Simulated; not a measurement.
# HfO₂: electron bands

HfO₂ (space group P4₂/nmc, No. 137); a = 3.558 Å and c = 5.172 Å. The bands below were taken from a PBE calculation by the program (a plane-wave cutoff of 420 eV and 6 × 6 × 4 k-points). Dots are the computed points. Zero is the top of the valence band.

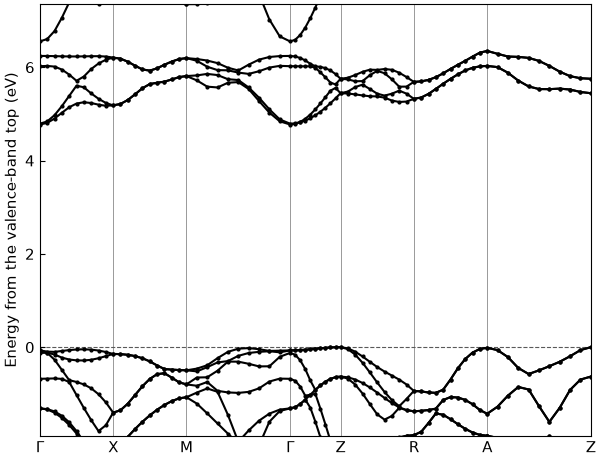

Along this path the valence-band top lies at Z and the conduction-band bottom at Γ. The gap between them is 4.77 eV and indirect; the smallest vertical gap is 4.84 eV, at Γ. Another maximum, at A, lies only 13 meV lower. PBE as a rule gives too small a gap, so the measured one is probably larger. Spin–orbit coupling is left out; with Hf in the crystal it would split and shift some of these bands, gaps included. Pure HfO₂ takes this form only at high temperature.

| point | highest filled (eV) | lowest empty (eV) | difference (eV) |
| --- | --- | --- | --- |
| Γ | −0.07 | 4.77 | 4.84 |
| X | −0.14 | 5.18 | 5.33 |
| M | −0.50 | 5.81 | 6.31 |
| Z | 0.00 | 5.44 | 5.44 |
| R | −0.94 | 5.32 | 6.26 |
| A | −0.01 | 6.03 | 6.04 |

The run (SCF and bands, PBE, HfO2, 6 atoms, k-mesh 6×6×4, cutoff 420 eV) took 7.2 s on 1 × NVIDIA H100 80GB HBM3 (shared by up to 6 runs) with 2 threads of AMD EPYC 7R13 (Zen 3), shared host.
